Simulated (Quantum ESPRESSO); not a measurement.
# DyAl3: which magnetic order is lowest

A self-consistent run ends on one state, which hangs on the start. Several orders of DyAl3 are started in Quantum ESPRESSO and their energies compared.

Main program and level: Quantum ESPRESSO 7.5; PBE with U = 7.5 eV on Dy f (atomic projectors); plane waves with SSSP 1.3 efficiency PBE potentials, no spin-orbit coupling.

### Step 1. Set-up

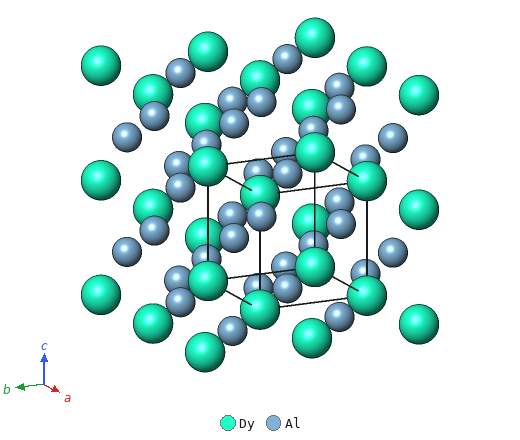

The starting structure, seen from a free direction (dysprosium teal, aluminium light blue). 2×2×2 cells are drawn. Some periodic images of atoms are drawn too.

The cell comes from Materials Project 2023-11-01, a database of computed structures, and need not be the stable phase.

The settings of this session are cheaper than careful work needs (see the inputs), so it shows what such settings give, not the properties of the crystal.

### Step 2. Start 1: ferro +

The signs are those of the starting moments on the seeded atoms, the atoms that are given a moment.

File pw.in:

```
&CONTROL
  calculation = 'scf'
  prefix = 'pwscf'
  outdir = './tmp'
  pseudo_dir = './pseudo'
  disk_io = 'nowf'
/
&SYSTEM
  ibrav = 0
  nat = 4
  ntyp = 2
  ecutwfc = 30
  ecutrho = 360
  nbnd = 25
  occupations = 'smearing'
  smearing = 'fd'
  degauss = 0.00734986
  nspin = 2
  starting_magnetization(1) = 0.25
  starting_magnetization(2) = 0
/
&ELECTRONS
  conv_thr = 8d-09
  electron_maxstep = 150
  mixing_beta = 0.3
/
ATOMIC_SPECIES
Dy    162.5000 Dy.paw.z_20.atompaw.wentzcovitch.v1.2.upf
Al     26.9815 Al.pbe-n-kjpaw_psl.1.0.0.UPF
CELL_PARAMETERS bohr
   7.9907872880    0.0000000000    0.0000000000
   0.0000000000    7.9907872880    0.0000000000
   0.0000000000    0.0000000000    7.9907872880
ATOMIC_POSITIONS crystal
Dy      0.0000000000    0.0000000000    0.0000000000
Al      0.0000000000    0.5000000000    0.5000000000
Al      0.5000000000    0.0000000000    0.5000000000
Al      0.5000000000    0.5000000000    0.0000000000
K_POINTS automatic
6 6 6 0 0 0
HUBBARD {atomic}
U Dy-4f 7.5000
```

Started as:

```bash
$ OMP_NUM_THREADS=1 mpirun -n 2 pw.x -nk 2 -in pw.in > pw.out
```

What it wrote:

```text
Program PWSCF v.7.5 starts

     file Dy.paw.z_20.atompaw.wentzcovitch.v1.2.upf: wavefunction(s)  6S 0P 5D 0D 4F 0F renormalized
     file Al.pbe-n-kjpaw_psl.1.0.0.UPF: wavefunction(s)  3S 3P renormalized
     Message from routine setup:
     using ibrav=0 with symmetry is DISCOURAGED, use correct ibrav instead

     K-points division:     npool     =       2
     Subspace diagonalization in iterative solution of the eigenvalue problem:

     G-vector sticks info
     --------------------
     sticks:   dense  smooth     PW     G-vecs:    dense   smooth      PW
     Sum        1829     609    193                58893    11363    2007

     Using Slab Decomposition

     bravais-lattice index     =            0
     lattice parameter (alat)  =       7.9908  a.u.
     unit-cell volume          =     510.2332 (a.u.)^3
     number of atoms/cell      =            4
     number of atomic types    =            2
     number of electrons       =        29.00
     number of Kohn-Sham states=           25
     kinetic-energy cutoff     =      30.0000  Ry
     charge density cutoff     =     360.0000  Ry
     scf convergence threshold =      8.0E-09
     mixing beta               =       0.3000
     number of iterations used =            8  plain     mixing
     Exchange-correlation= SLA  PW   PBX  PBC
                           (   1   4   3   4   0   0   0)
     Hubbard projectors: atomic
     Hubbard parameters of DFT+U (Dudarev formulation) in eV:
     U(Dy-4f) =  7.5000

     Internal variables: lda_plus_u =T, lda_plus_u_kind = 0

     Internal variables: orbital_resolved =F, hub_pot_fix =F, apply_U = F

     celldm(1)=   7.990787  celldm(2)=   0.000000  celldm(3)=   0.000000
     celldm(4)=   0.000000  celldm(5)=   0.000000  celldm(6)=   0.000000

     crystal axes: (cart. coord. in units of alat)
               a(1) = (   1.000000   0.000000   0.000000 )
               a(2) = (   0.000000   1.000000   0.000000 )
               a(3) = (   0.000000   0.000000   1.000000 )

     reciprocal axes: (cart. coord. in units 2 pi/alat)
               b(1) = (  1.000000  0.000000  0.000000 )
               b(2) = (  0.000000  1.000000  0.000000 )
               b(3) = (  0.000000  0.000000  1.000000 )

     PseudoPot. # 1 for Dy read from file:
     Dy.paw.z_20.atompaw.wentzcovitch.v1.2.upf
     Pseudo is Projector augmented-wave + core cor, Zval = 20.0
     Generated using ATOMPAW code
     Shape of augmentation charge: BESSEL
     Using radial grid of 1112 points,  8 beta functions with:
                l(1) =   0
                l(2) =   0
                l(3) =   1
                l(4) =   1
                l(5) =   2
                l(6) =   2
                l(7) =   3
                l(8) =   3
     Q(r) pseudized with 0 coefficients

     PseudoPot. # 2 for Al read from file:
     Al.pbe-n-kjpaw_psl.1.0.0.UPF
     Pseudo is Projector augmented-wave + core cor, Zval =  3.0
     Generated using "atomic" code by A. Dal Corso  v.5.1
     Shape of augmentation charge: PSQ
     Using radial grid of 1135 points,  6 beta functions with:
                l(1) =   0
                l(2) =   0
                l(3) =   1
                l(4) =   1
                l(5) =   2
                l(6) =   2
     Q(r) pseudized with 0 coefficients

     atomic species   valence    mass     pseudopotential
     Dy               20.00   162.50000     Dy( 1.00)
     Al                3.00    26.98150     Al( 1.00)

     Starting magnetic structure
     atomic species   magnetization
     Dy              0.250
     Al              0.000

     48 Sym. Ops., with inversion, found

   Cartesian axes

     site n.     atom                  positions (alat units)
         1        Dy     tau(   1) = (   0.0000000   0.0000000   0.0000000  )
         2        Al     tau(   2) = (   0.0000000   0.5000000   0.5000000  )
         3        Al     tau(   3) = (   0.5000000   0.0000000   0.5000000  )
         4        Al     tau(   4) = (   0.5000000   0.5000000   0.0000000  )

     number of k points=    20  Fermi-Dirac smearing, width (Ry)=  0.0073
                       cart. coord. in units 2pi/alat
        k(    1) = (   0.0000000   0.0000000   0.0000000), wk =   0.0046296
        k(    2) = (   0.0000000   0.0000000   0.1666667), wk =   0.0277778
        k(    3) = (   0.0000000   0.0000000   0.3333333), wk =   0.0277778
        k(    4) = (   0.0000000   0.0000000  -0.5000000), wk =   0.0138889
        k(    5) = (   0.0000000   0.1666667   0.1666667), wk =   0.0555556
        [... 15 further k-points ...]

     Dense  grid:    58893 G-vectors     FFT dimensions: (  50,  50,  50)

     Smooth grid:    11363 G-vectors     FFT dimensions: (  27,  27,  27)

     Generating pointlists ...
     new r_m :   0.2917 (alat units)  2.3308 (a.u.) for type    1
     new r_m :   0.2917 (alat units)  2.3308 (a.u.) for type    2

     Initial potential from superposition of free atoms

     starting charge      28.9893, renormalised to      29.0000

     STARTING HUBBARD OCCUPATIONS:

     =================== HUBBARD OCCUPATIONS ===================
     ------------------------ ATOM    1 ------------------------
     Tr[ns(  1)] (up, down, total) =   7.00000  2.00000  9.00000
     Atomic magnetic moment for atom   1 =   5.00000
     [... lines left out ...]
     Number of occupied Hubbard levels =    9.0000

     Atomic wfc used for Hubbard projectors are NOT orthogonalized

     Starting wfcs are   44 randomized atomic wfcs
     Checking if some PAW data can be deallocated...

     Self-consistent Calculation

     iteration #  1     ecut=    30.00 Ry     beta= 0.30
     Davidson diagonalization with overlap
     ethr =  1.00E-02,  avg # of iterations =  4.0

     =================== HUBBARD OCCUPATIONS ===================
     ------------------------ ATOM    1 ------------------------
     Tr[ns(  1)] (up, down, total) =   7.09569  2.31399  9.40969
     Atomic magnetic moment for atom   1 =   4.78170
     [... lines left out ...]
     Number of occupied Hubbard levels =    9.4097

     Threshold (ethr) on eigenvalues was too large:
     Diagonalizing with lowered threshold

     Davidson diagonalization with overlap
     ethr =  5.09E-04,  avg # of iterations =  3.0

     total energy              =    -895.43276637 Ry
     estimated scf accuracy    <       0.14412044 Ry

     total magnetization       =     4.88 Bohr mag/cell
     absolute magnetization    =     5.18 Bohr mag/cell

     iteration #  2     ecut=    30.00 Ry     beta= 0.30
     Davidson diagonalization with overlap
     ethr =  4.97E-04,  avg # of iterations =  2.5

     total energy              =    -895.43340974 Ry
     estimated scf accuracy    <       0.68952091 Ry

     total magnetization       =     5.88 Bohr mag/cell
     absolute magnetization    =     6.10 Bohr mag/cell

     iteration #  3     ecut=    30.00 Ry     beta= 0.30
     Davidson diagonalization with overlap
     ethr =  4.97E-04,  avg # of iterations =  1.1

     total energy              =    -895.50035763 Ry
     estimated scf accuracy    <       0.14161668 Ry

     total magnetization       =     4.83 Bohr mag/cell
     absolute magnetization    =     5.10 Bohr mag/cell

     [... further iterations left out ...]

     iteration # 18     ecut=    30.00 Ry     beta= 0.30
     Davidson diagonalization with overlap
     ethr =  6.77E-09,  avg # of iterations =  1.0

     total energy              =    -895.52945473 Ry
     estimated scf accuracy    <       0.00000063 Ry

     total magnetization       =     4.85 Bohr mag/cell
     absolute magnetization    =     5.23 Bohr mag/cell

     iteration # 19     ecut=    30.00 Ry     beta= 0.30
     Davidson diagonalization with overlap
     ethr =  2.16E-09,  avg # of iterations =  1.2

     total energy              =    -895.52945481 Ry
     estimated scf accuracy    <       0.00000031 Ry

     total magnetization       =     4.85 Bohr mag/cell
     absolute magnetization    =     5.23 Bohr mag/cell

     iteration # 20     ecut=    30.00 Ry     beta= 0.30
     Davidson diagonalization with overlap
     ethr =  1.07E-09,  avg # of iterations =  1.0

     total energy              =    -895.52945482 Ry
     estimated scf accuracy    <       0.00000005 Ry

     total magnetization       =     4.85 Bohr mag/cell
     absolute magnetization    =     5.23 Bohr mag/cell

     iteration # 21     ecut=    30.00 Ry     beta= 0.30
     Davidson diagonalization with overlap
     ethr =  1.84E-10,  avg # of iterations =  1.4

     Magnetic moment per site  (integrated on atomic sphere of radius R)
     atom   1 (R=0.292)  charge= 17.8497  magn=  5.0251
     atom   2 (R=0.292)  charge=  1.9259  magn= -0.0420
     atom   3 (R=0.292)  charge=  1.9259  magn= -0.0420
     atom   4 (R=0.292)  charge=  1.9259  magn= -0.0420

     End of self-consistent calculation

     =================== HUBBARD OCCUPATIONS ===================
     ------------------------ ATOM    1 ------------------------
     Tr[ns(  1)] (up, down, total) =   7.09946  2.10771  9.20718
     Atomic magnetic moment for atom   1 =   4.99175
     [... lines left out ...]
     Number of occupied Hubbard levels =    9.2072

     [... lines left out ...]
     the Fermi energy is    10.4078 ev

!    total energy              =    -895.52945482 Ry
     total all-electron energy =     -2233.957800 Ry
     estimated scf accuracy    <          7.7E-09 Ry
     smearing contrib. (-TS)   =      -0.02542484 Ry
     internal energy E=F+TS    =    -895.50402997 Ry

     The total energy is F=E-TS. E is the sum of the following terms:
     one-electron contribution =    -212.85011839 Ry
     hartree contribution      =     118.54679498 Ry
     xc contribution           =     -35.84576777 Ry
     ewald contribution        =    -181.79559603 Ry
     Hubbard energy            =       0.34941862 Ry
     one-center paw contrib.   =    -583.90876139 Ry

     total magnetization       =     4.85 Bohr mag/cell
     absolute magnetization    =     5.23 Bohr mag/cell

     convergence has been achieved in  21 iterations

=------------------------------------------------------------------------------=
   JOB DONE.
=------------------------------------------------------------------------------=
```

Wall time 73 s (2 MPI ranks of Arm Neoverse V2, shared host); peak memory 0.71 GiB.

Spin moment in the atom's sphere by atom:

| atom | spin moment in the atom's sphere (μB) |
| --- | --- |
| Dy1 | 5.03 |
| Al2 | -0.04 |
| Al3 | -0.04 |
| Al4 | -0.04 |

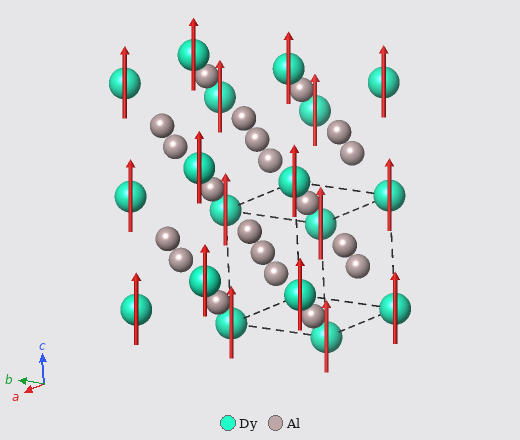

Spin moment in the atom's sphere as arrows, the longest 5.03 μB. Up and down stand for the sign. Arrows give size and sign along the axis of quantisation, drawn up and down the page. 1×2×2 cells are drawn. Some periodic images of atoms are drawn too.

Numbers from this step:

```yaml
smearing_term_ts: 0.3459 eV
magnetization: 4.849 μB
absolute_magnetization: 5.23 μB
final_state: ferromagnetic
```

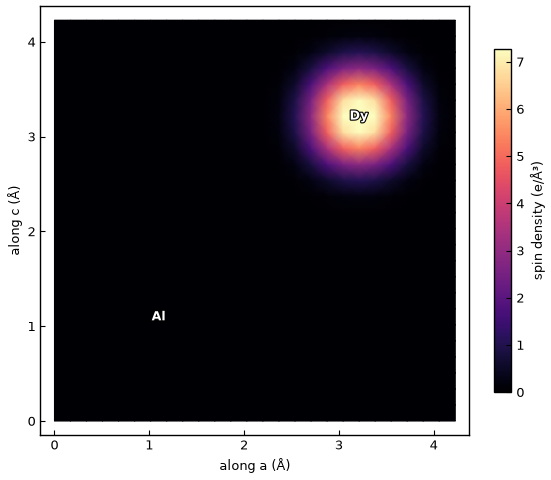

Spin density in the ac plane at fractional y = 0.000, with atoms of Dy and Al within 0.2 Å of it. The map starts off the cell's origin, so that atoms lie inside it.

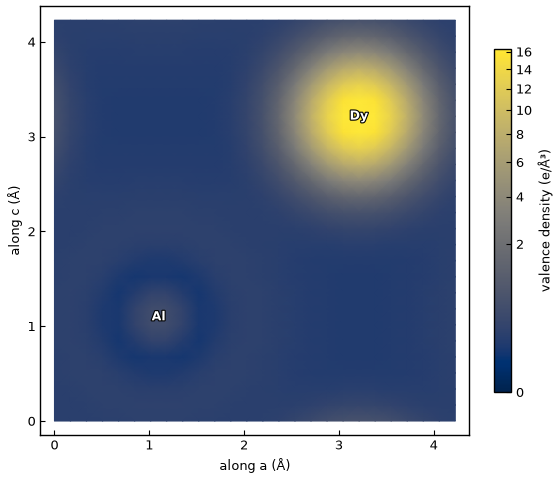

Valence density in the ac plane at fractional y = 0.000, with atoms of Dy and Al within 0.2 Å of it. It is the smooth field of the valence electrons, not physical close to the nuclei. The map starts off the cell's origin, so that atoms lie inside it. The colour scale is stretched toward low values.

[end of part 1 of 3]

[Logs and program files are shortened in this print: banners, set-up blocks, solver, clock and traceback lines can be left out without a mark of their own.]

[Logs are printed without paths, hosts, clocks, repeated set-up lines and the standing remarks that a program may print on its own settings, such as how far it seeks lower states.]

[Hosts, paths, dates, database ids (printed as entryN), source tags and the programs' standing remarks are cut or masked in the printed files.]

[Where a cell is said to come from a database of computed structures, the database is the Materials Project.]
